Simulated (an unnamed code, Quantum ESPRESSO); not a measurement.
# Bilayer T-MoS2: surface electronic structure, part 3 of 6

Aim: the bands that angle-resolved photoemission would see on bilayer T-MoS2, and the vacuum level.

The unnamed code and Quantum ESPRESSO 7.5; DFT, LDA, plane-wave PAW, default files, scalar-relativistic (the session's first sound run).

So far, work function, upper face (eV): step 3 (relaxation) 5.33.

**4. Bands by layer**

This is the main run. States are solved along the surface zone's path and weighed by where they lie along the normal, since photoemission sees the top layers.

input.yaml reads:

```yaml
crystal:
  lattice:
    - [3.0511119444, 0.0, 0.0]
    - [-1.5255559722, 2.6423404537, 0.0]
    - [0.0, 0.0, 24.172495]
  atoms:
    - { symbol: S, position: [0.0, 0.0, 0.6839636102] }
    - { symbol: Mo, position: [0.3333333333, 0.6666666667, 0.617571702] }
    - { symbol: S, position: [0.6666666667, 0.3333333333, 0.550661656] }
    - { symbol: S, position: [0.3333333333, 0.6666666667, 0.449338344] }
    - { symbol: Mo, position: [0.6666666667, 0.3333333333, 0.382428298] }
    - { symbol: S, position: [0.0, 0.0, 0.3160363898] }
kpoints:
  mp_grid: { grid: [12, 12, 1] }
scf:
  occupations: { method: fermi_dirac, width: 0.02 }
  n_extra_bands: 8
hamiltonian:
  xc: lda
  pseudopotentials: { kind: paw }
output:
  forces: true
  write_potential: true
  volumetric_format: []
  efg: { contact_densities: true }
  dos:
    projected: true
    de: 0.05
    e_range: [-30, 12]
    method: { smearing: { sigma: 0.12, scheme: gaussian } }
  eigenstates:
    kpoints:
      - [0.33333333, 0.33333333, 0.0]
      - [0.31666667, 0.31666667, 0.0]
      - [0.3, 0.3, 0.0]
      - [0.28333333, 0.28333333, 0.0]
      - [0.26666667, 0.26666667, 0.0]
      - [0.25, 0.25, 0.0]
      # [... 40 more points ...]
      - [0.36666667, 0.26666667, 0.0]
      - [0.35, 0.3, 0.0]
    e_range: [-8.0, 6.0]
    unfold:
      supercell_matrix: [[1, 0, 0], [0, 1, 0], [0, 0, 1]]
      layers:
        axis: 3
        edges: [0.150559, 0.415883, 0.415983, 0.584016, 0.584116, 0.84944]
```

Launch:

```bash
$ dft run input.yaml --threads 8 --pin off --max-ram 14336MiB --backend cpu --events-out ev --progress --plain --runs-dir out
```

Numbers of over 12 decimals in the logs are rounded to 6 here.

The log of the run:

```text
[...]
Crystal: 6 atoms, lattice volume = 194.881 Å³
Basis set: ecut = 420 eV, 3813 PW (Γ)
Bands: 34, of which v1, the nominal top of the filled ones, is band 26 counted from 1 (25 counted from 0)
Symmetry: 12 space group operations
[...]
k-points: 19 of 144
[...]
SCF iter   1: F=—  HF=-13167.982486 eV  |F-HF|=—  |Δ(HF+E_count)|=         —  Δρ=5.29e-3  dr2=8.18e-2  ethr=1.77e-3  ⟨swp⟩=11.2  Hψ=4007  notcnv=0
[...]
SCF iter   7: F=-13167.972205 eV  HF=-13167.972205 eV  |F-HF|=8.08e-10  |Δ(HF+E_count)|=   2.46e-7  Δρ=1.73e-6  dr2=6.16e-9  ethr=1.92e-10  ⟨swp⟩=17.2  Hψ=5878  notcnv=0
SCF 1 converged in 7 iterations: F = -13167.972205 eV  dr2 = 6.16e-9
[...]
NSCF: frozen V_eff on 48 k-points
[...]
SCF converged after 7 iterations
Free energy (F): -13167.972205 eV
[...]
Internal energy: -13167.967469 eV  (E = F + TS)
E sigma→0 (E₀):  -13167.969837 eV
Entropy (-TS):   -0.004735 eV (-0.789 meV/atom)
Fermi energy:    3.546638 eV
[...]
--- Forces (eV/Å), atoms counted from 1 ---
  atom   1  S     -0.00000000     0.00000000     0.12644255
  atom   2  Mo    -0.00000000     0.00000000     0.11896756
  atom   3  S      0.00000000     0.00000000     0.01565504
  atom   4  S     -0.00000000    -0.00000000    -0.01565504
  atom   5  Mo     0.00000000    -0.00000000    -0.11896756
  atom   6  S      0.00000000    -0.00000000    -0.12644255
  max |Σ_I F_I| component: 2.89e-18 eV/Å
[...]
atom   1  S  V_zz =    -6.427702   η = 0.0000   by run symmetry: allowed
            electrostatic potential = -1628.953009 V   contact ρ = 19608.412554 e/Å³
  atom   2  Mo V_zz =    -8.913284   η = 0.0000   by run symmetry: allowed
            electrostatic potential = -6343.724063 V   contact ρ = 592712.516657 e/Å³
  atom   3  S  V_zz =    -3.444859   η = 0.0000   by run symmetry: allowed
            electrostatic potential = -1628.871541 V   contact ρ = 19609.467063 e/Å³
  atom   4  S  V_zz =    -3.444859   η = 0.0000   by run symmetry: allowed
            electrostatic potential = -1628.871541 V   contact ρ = 19609.467063 e/Å³
  atom   5  Mo V_zz =    -8.913284   η = 0.0000   by run symmetry: allowed
            electrostatic potential = -6343.724063 V   contact ρ = 592712.516657 e/Å³
  atom   6  S  V_zz =    -6.427702   η = 0.0000   by run symmetry: allowed
            electrostatic potential = -1628.953009 V   contact ρ = 19608.412554 e/Å³
--- Band table (eV; the first three rows and the last of 19) ---
  k-point 0: bands = [... 22 lower, 2.7881, 2.8148, 2.8148, 3.3644, 3.6931, 3.6931, 3.8943, 3.8943, ... 4 higher]
  k-point 1: bands = [... 22 lower, 2.3194, 2.3911, 2.4710, 3.0624, 3.9038, 4.0207, 4.1136, 4.2218, ... 4 higher]
  k-point 2: bands = [... 22 lower, 1.9059, 2.0190, 2.1100, 2.6524, 3.9036, 4.3542, 4.3693, 4.6180, ... 4 higher]
  k-point 18: bands = [... 22 lower, 0.2035, 0.2035, 3.4648, 3.9852, 3.9852, 4.3457, 4.9227, 4.9227, ... 4 higher]
```

It took 6.5 s on 8 threads of Arm Neoverse N1, shared host; peak memory 0.75 GiB; 44 s of CPU time.

This step gave:

* free energy: -13167.9722 eV
* energy at zero smearing: -13167.9698 eV
* smearing term TS: 0.004735 eV
* share of occupied states in no projected shell: 0.0115 of the occupied states in the window
* DOS at the Fermi level: 1.895 states/eV/cell

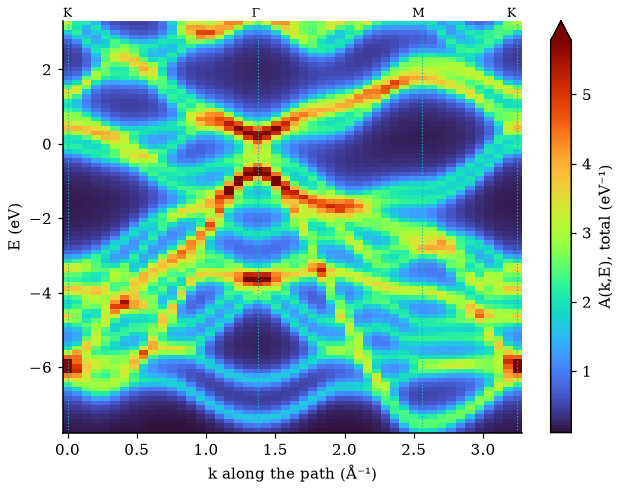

A(k,E), total over k along the path and E. Zero: Fermi level.

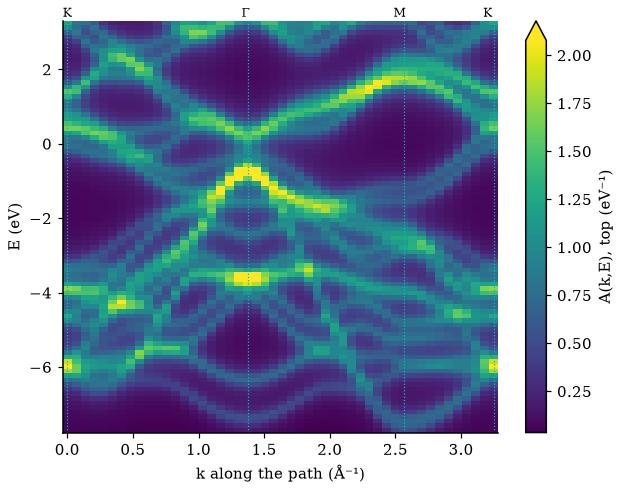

A(k,E), top over k along the path and E. Zero: Fermi level.

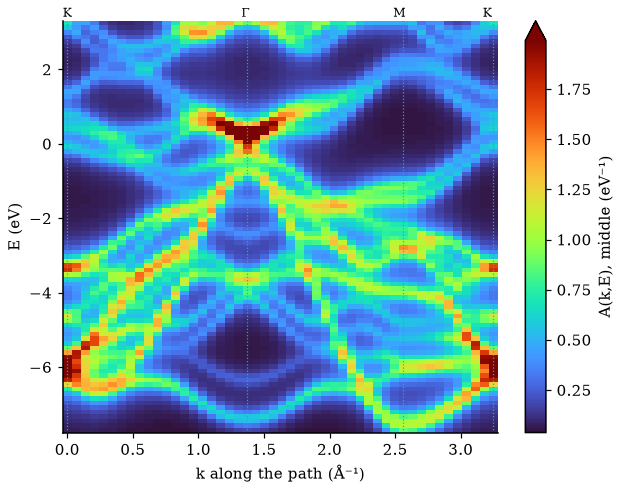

A(k,E), middle over k along the path and E. Zero: Fermi level.

Peaks of A(k,E) at the labelled points: for each region the eleven nearest the zero at most, each over 6 % of that point's highest, and the highest may be left out; weight and spread sum the levels within three half widths or 0.3 eV, so near peaks share levels. Peaks of the spectral function, the first 40 of 68 rows:

```tsv
point	weight on	E (eV)	A (1/eV)	weight near the peak	rms spread of levels (eV)
K	total	-5.98	6.674	6	0.191
K	total	-4.64	3.714	2	0
K	total	-3.92	3.864	4	0.286
K	total	-3.36	3.686	4	0.286
K	total	-0.06	2.214	3	0.245
K	total	0.44	3.96	4	0.314
K	total	1.38	3.597	3	0.272
K	top	-5.96	2.168	1.69	0.142
K	top	-4.64	1.258	0.668	0
K	top	-3.92	1.76	1.419	0.263
K	top	-3.36	0.912	1.419	0.263
K	top	-0.06	0.806	1.207	0.234
K	top	0.44	1.67	1.587	0.298
K	top	1.38	1.558	1.257	0.265
K	middle	-6.02	2.373	2.616	0.237
K	middle	-4.64	1.196	0.663	0
K	middle	-3.34	1.872	1.16	0.073
K	middle	-0.08	0.603	0.586	0.259
K	middle	0.44	0.618	0.825	0.364
K	middle	0.78	0.57	0.755	0.389
K	middle	1.36	0.48	0.485	0.288
Γ	total	-7.4	1.686	1	0
Γ	total	-6.34	1.719	1	0
Γ	total	-3.64	6.729	5	0.176
Γ	total	-2.44	2.017	1	0
Γ	total	-1.56	2.217	1	0
Γ	total	-0.74	6.935	5	0.226
Γ	total	0.2	5.721	5	0.194
Γ	top	-7.4	0.543	0.317	0
Γ	top	-6.34	0.726	0.428	0
Γ	top	-3.64	2.705	1.936	0.162
Γ	top	-2.44	0.809	0.404	0
Γ	top	-1.56	0.904	0.413	0
Γ	top	-0.74	2.953	1.979	0.178
Γ	top	0.2	1.534	1.266	0.188
Γ	middle	-7.4	0.6	0.366	0
Γ	middle	-6.34	0.266	0.143	0
Γ	middle	-4.04	0.844	1.125	0.208
Γ	middle	-3.64	1.315	1.125	0.208
Γ	middle	-2.44	0.397	0.191	0
```

The DOS has structure finer than the step of the table below, so its rows give means over 1 eV, whole bins alone (the curve runs from -17.4 to 3.02 eV). Peaks (eV: height): total -13.4: 6.24, -5.8: 6.13, -4.4: 6.42, -3.6: 6.66; S 3p -5.8: 4.22, -4.4: 3.82, -3.6: 3.42, -2.8: 4.08; Mo 4d -3.5: 2.77, 0.7: 2.66, 1.4: 3.00, 2.0: 3.34; S 3s -14.3: 1.79, -13.4: 4.66, -12.7: 3.58; Mo 5p* -4.4: 0.153, -2.8: 0.165, 2.0: 0.205, 2.7: 0.411.

* holds the states left over by the projection beside any projected weight of its own. Table of DOS by E, zero at the Fermi level; means over each step; values in states/eV/cell:

```tsv
E (eV)	total	S 3p	Mo 4d	S 3s	Mo 5p*	Mo 5s
-16	0.0530	7.3e-4	4.7e-4	0.0298	1.2e-4	0.0218
-15	0.708	0.0278	0.0122	0.426	0.00443	0.236
-14	2.59	0.124	0.245	1.94	0.0290	0.245
-13	4.33	0.140	0.587	3.43	0.0424	0.124
-12	0.329	0.00838	0.0156	0.297	0.00459	0.00244
-11	0	0	0	0	0	0
-10	0	0	0	0	0	0
-9	0	0	0	0	0	0
-8	0.0852	0.0537	0.0240	7.0e-4	6.8e-4	0.00606
-7	2.17	1.39	0.599	0.0481	0.0227	0.107
-6	4.34	2.86	1.21	0.100	0.0817	0.0805
-5	3.88	2.25	1.32	0.170	0.0792	0.0701
-4	5.48	2.99	2.06	0.262	0.105	0.0581
-3	4.88	3.09	1.41	0.214	0.126	0.0362
-2	3.12	1.92	1.03	0.0816	0.0729	0.0111
-1	3.30	1.61	1.59	0.0297	0.0696	0.00972
0	2.13	1.00	1.04	0.0279	0.0440	0.0153
1	3.67	1.36	2.18	0.0298	0.0685	0.0367
2	3.52	0.753	2.55	0.0310	0.129	0.0581
```

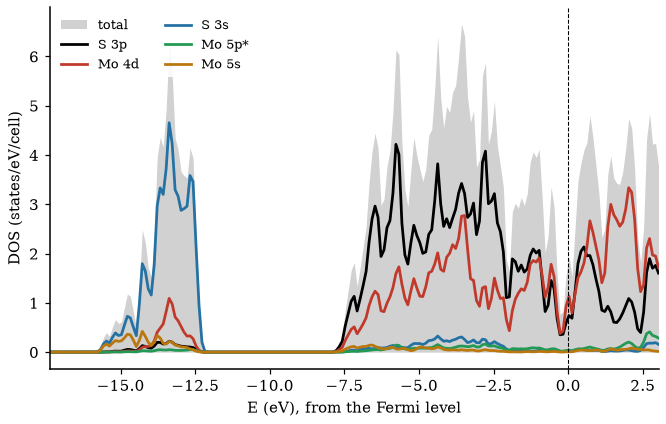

DOS against E.

This run's widths, added to any smearing of the DOS itself: Gaussian 0.45 eV, Lorentzian 0.1 eV plus 0.05 an eV of depth. Table of intensity by binding energy, zero at the Fermi level; values in % of the maximum within 13 eV:

```tsv
binding energy (eV)	21.2 eV	150 eV	1486.7 eV	8047.8 eV
0	18.8	14.2	15.9	3.72
2	52.5	58.4	46.3	12.4
4	92.7	95.1	85.2	26.1
6	63.4	77.2	56.7	16.6
8	5.53	7.13	6.09	2.70
10	0.974	3.05	3.90	3.35
12	-	18.5	28.3	28.7
14	-	46.0	71.2	73.2
16	-	4.89	7.64	8.32
```

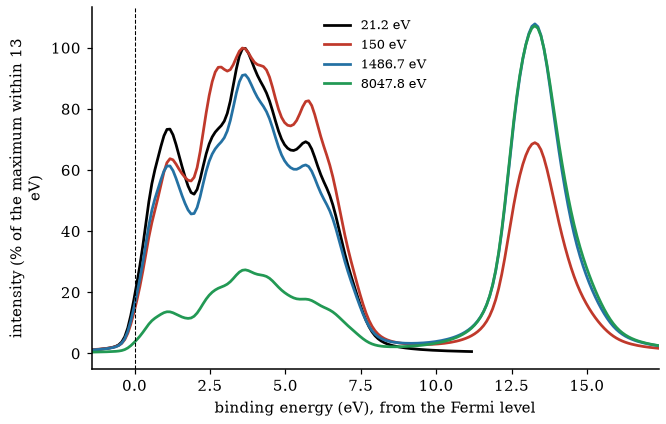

Intensity, plotted against binding energy.

Maxima picked by a test of local sharpness, so broad peaks and shoulders can be missing; peaks within 0.45 eV of a curve's cut are left out. Valence peaks, by row:

```tsv
photon energy (eV)	binding energy (eV)	height (% of the maximum within 13 eV)	main shell	its share (%)
21.2	5.7	69.27	Mo 4d	60.52
21.2	3.65	100	Mo 4d	70.5
21.2	1.15	73.62	Mo 4d	74.78
150	13.25	68.95	S 3s	87.43
150	5.75	82.82	S 3p	79.07
150	3.6	100	S 3p	69.94
150	2.85	93.81	S 3p	78.72
150	1.2	63.79	S 3p	69.44
1487	13.25	107.8	S 3s	86.4
1487	5.65	61.68	Mo 4d	55.55
1487	3.65	91.33	Mo 4d	62.64
1487	1.15	61.53	Mo 4d	72.6
8048	13.3	107.2	S 3s	94.61
8048	3.65	27.36	Mo 4d	40.11
8048	1.1	13.65	Mo 4d	63.05
```

The planar mean, electrostatic potential oscillates, so the rows of the table below give means over windows of 1.87 Å about each position, cut where the curve ends. Its maxima inside the range that stand out by 2 % of the span (Å: eV): 8.4: -6.84, 10.1: -6.65, 12.1: 3.02, 14.0: -6.65, 15.8: -6.84. Its minima: 7.8: -9.56, 9.3: -21.1, 10.7: -9.53, 13.4: -9.53, 14.9: -21.1, 16.4: -9.56.

From the Fermi level. The planar mean, electrostatic potential by z; means over each step:

```tsv
z (Å)	planar mean, electrostatic potential (eV)
0.94	5.33
2.81	5.33
4.68	5.31
6.54	1.06
8.42	-12.0
10.29	-10.6
12.16	-1.28
14.03	-11.5
15.90	-11.1
17.77	2.06
19.64	5.32
21.50	5.33
23.38	5.33
```

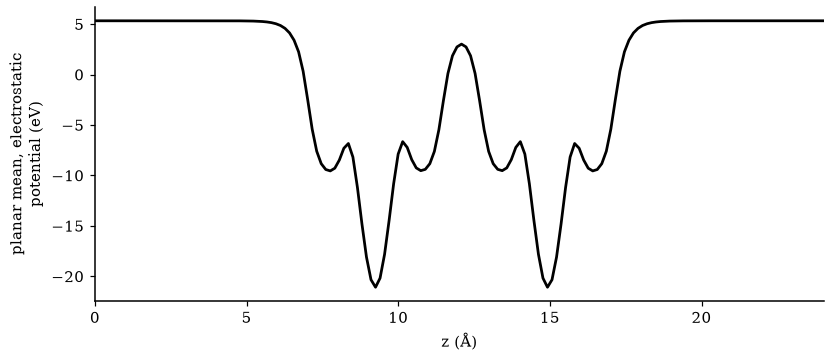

Planar mean, electrostatic potential against z.

Shapes are the site's partial DOS without matrix elements, which overweights lines from ligand s bands. Table of intensity by emission energy less the core level's binding energy, zero at the Fermi level; read off at these points; values in % of the unpolarised maximum:

```tsv
emission energy less the core level's binding energy (eV)	S K-beta	S K-beta, E along x	S K-beta, E along y	S K-beta, E along z	S L2,3	Mo L-beta2
-17.0	0.718	0.722	0.722	0.710	2.65	3.12
-16.0	1.08	1.11	1.11	1.04	6.68	4.74
-15.0	2.10	2.22	2.22	1.87	22.8	8.24
-14.0	3.96	4.21	4.21	3.47	66.2	14.8
-13.0	4.31	4.15	4.15	4.64	95.6	17.5
-12.0	2.67	2.53	2.53	2.94	26.5	12.2
-11.0	2.47	2.45	2.45	2.50	5.98	9.09
-10.0	3.34	3.38	3.38	3.26	2.73	9.56
-9.0	5.67	5.85	5.85	5.31	1.64	13.2
-8.0	14.4	15.4	15.4	12.3	1.29	23.1
-7.0	47.2	49.4	49.4	42.7	2.60	43.6
-6.0	83.1	88.3	88.3	72.8	4.45	67.2
-5.0	85.3	79.7	79.7	96.6	6.96	85.6
-4.0	96.8	93.7	93.7	103	9.76	99.4
-3.7	98.9	95.7	95.7	105	9.98	99.8
-3.0	99.9	84.0	84.0	132	8.71	91.8
-2.8	98.5	80.7	80.7	134	8.33	88.6
-2.0	72.4	64.4	64.4	88.4	3.44	79.6
-1.0	55.3	57.1	57.1	51.6	1.53	72.7
0.0	19.5	18.7	18.7	19.6	0.564	43.6
1.0	5.41	5.16	5.16	5.70	0.204	19.6
```

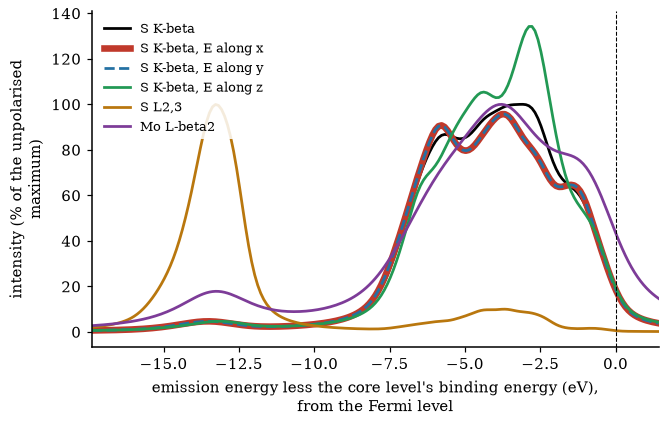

Intensity, plotted against emission energy less the core level's binding energy.

Sums over each group's atoms; left-over states aren't shared out by site. Site centres, by row:

```tsv
group	element	shell	occupied states	centre of occupied part (eV)	centre up to the window's top (eV)
layer 1	S	3s	1.754	-12.19	-11.84
layer 1	S	3p	4.202	-4.023	-3.006
layer 2	Mo	5s	0.5055	-10.84	-9.462
layer 2	Mo	4d	5.255	-4.358	-2.08
layer 3	S	3s	1.762	-12.18	-11.85
layer 3	S	3p	4.188	-4.228	-3.217
other layers	S	3s	3.517	-12.19	-11.84
other layers	S	3p	8.39	-4.125	-3.111
other layers	Mo	5s	0.5055	-10.84	-9.462
other layers	Mo	4d	5.255	-4.358	-2.08
```

Window up to 3.0 eV. Shell moments, by row:

```tsv
element	shell	occupied states an atom	centre of occupied part (eV)	rms width of occupied part (eV)	centre up to the window's top (eV)	rms width up to the window's top (eV)
S	3s	1.758	-12.19	3.264	-11.84	3.904
S	3p	4.195	-4.125	2.224	-3.111	2.979
Mo	5s	0.5055	-10.84	4.518	-9.462	5.793
Mo	5p*	0.3284	-4.779	3.626	-2.144	4.418
Mo	4d	5.255	-4.358	3.246	-2.08	3.897
```

Shapes are the site's partial DOS without matrix elements, which overweights lines from ligand s bands. Emission peaks, by row:

```tsv
line	energy (eV)	height (%)
S K-beta	-5.65	86.79
S K-beta	-3.1	100
S K-beta, E along x	-5.8	90.8
S K-beta, E along x	-3.7	95.76
S K-beta, E along x	-1.5	64.62
S K-beta, E along y	-5.8	90.8
S K-beta, E along y	-3.7	95.76
S K-beta, E along y	-1.5	64.62
S K-beta, E along z	-4.4	105.4
S K-beta, E along z	-2.8	134.5
S L2,3	-13.25	100
Mo L-beta2	-13.25	17.84
Mo L-beta2	-3.8	100
```

Recipe: projected DOS times atomic cross section and asymmetry factor (unpolarised light, 90° from the beam), occupied states only, Fermi edge at 300 K, a Lorentzian width of 0.1 eV growing by 0.05 eV per eV of binding energy, and a resolution of 0.45 eV. Each atom is damped by exp[−depth/(λ cos θ)], θ = 30° from the normal, λ from the universal curve. Curves are cut 10 eV under the photon energy, above any shell that the free atom's threshold puts out of reach, or at the lower edge of the window: 11.2 eV at 21.2 eV, 17.4 eV at 150 eV, 17.4 eV at 1486.7 eV and 17.4 eV at 8047.8 eV. A star in tables and legends marks shells that hold the states left over by the projection (1.1 % of the filled ones), a stand-in for orbitals that the files don't project on. Matrix elements of the solid and inelastic losses aren't modelled, nor non-dipole terms, which matter above 3 keV.

Share of each shell in the spectrum's area (%), by photon energy:

```tsv
shell	21.2 eV	150 eV	1486.7 eV	8047.8 eV
S 3s	0.0	24.3	37.3	72.8
S 3p	33.5	57.7	19.8	7.2
Mo 5s	0.0	0.4	1.2	5.3
Mo 4d	66.4	17.6	41.5	14.2
```

Regions along c: top from 14.1 to 20.5 Å, middle from 10.1 to 14.1 Å.

States with weight above 0.08 nearest the zero at K of the zone, within the window kept, -7.6 to 3.3 eV (levels that the program groups as degenerate share a row):

```tsv
E (eV)	weight, total	weight, top	weight, middle
-5.71	1.00	0.16	0.68
-4.64	2.00	0.67	0.66
-3.92	1.00	0.49	0.01
-3.92	1.00	0.49	0.01
-3.34	2.00	0.43	1.14
-0.08	1.00	0.34	0.32
0.44	2.00	0.86	0.27
0.80	1.00	0.38	0.24
1.38	2.00	0.88	0.24
3.15	1.00	0.39	0.21
```

States with weight above 0.08 nearest the zero at Γ of the zone, within the window kept, -7.6 to 3.3 eV (levels that the program groups as degenerate share a row):

```tsv
E (eV)	weight, total	weight, top	weight, middle
-4.07	1.00	0.31	0.38
-3.65	2.00	0.81	0.39
-3.62	2.00	0.82	0.36
-2.45	1.00	0.40	0.19
-1.57	1.00	0.41	0.17
-0.76	2.00	0.87	0.27
-0.73	2.00	0.89	0.22
-0.18	1.00	0.22	0.55
0.15	2.00	0.52	0.97
0.35	2.00	0.53	0.94
```

States with weight above 0.08 nearest the zero at M of the zone, within the window kept, -7.6 to 3.3 eV (levels that the program groups as degenerate share a row):

```tsv
E (eV)	weight, total	weight, top	weight, middle
-2.85	1.00	0.35	0.29
-2.82	1.00	0.21	0.57
-2.51	1.00	0.47	0.07
-2.24	1.00	0.34	0.31
-1.53	1.00	0.27	0.46
-1.13	1.00	0.27	0.46
1.72	1.00	0.49	0.02
1.72	1.00	0.49	0.02
2.00	1.00	0.40	0.21
2.29	1.00	0.42	0.16
```

The largest force component on a free atom is 0.126 eV/Å. The relaxation held a dispersion term that this run leaves out, so the two needn't agree; the term doesn't enter the levels. At the Fermi level the DOS is 1.90 states/eV a cell, and on the broadened curves Mo 4d holds 59 % of the total there.

(Part 3 of 6 ends here.)

[Logs are printed without paths, hosts, clocks, repeated set-up lines and the standing remarks that a program may print on its own settings, such as how far it seeks lower states.]

[Hosts, paths, dates, database ids (printed as entryN), source tags and the programs' standing remarks are cut or masked in the printed files.]

[Maps of the electrostatic potential energy from the unnamed code leave out the sawtooth potential of an applied field or a dipole correction, so their vacuum need not be flat; work functions include it.]
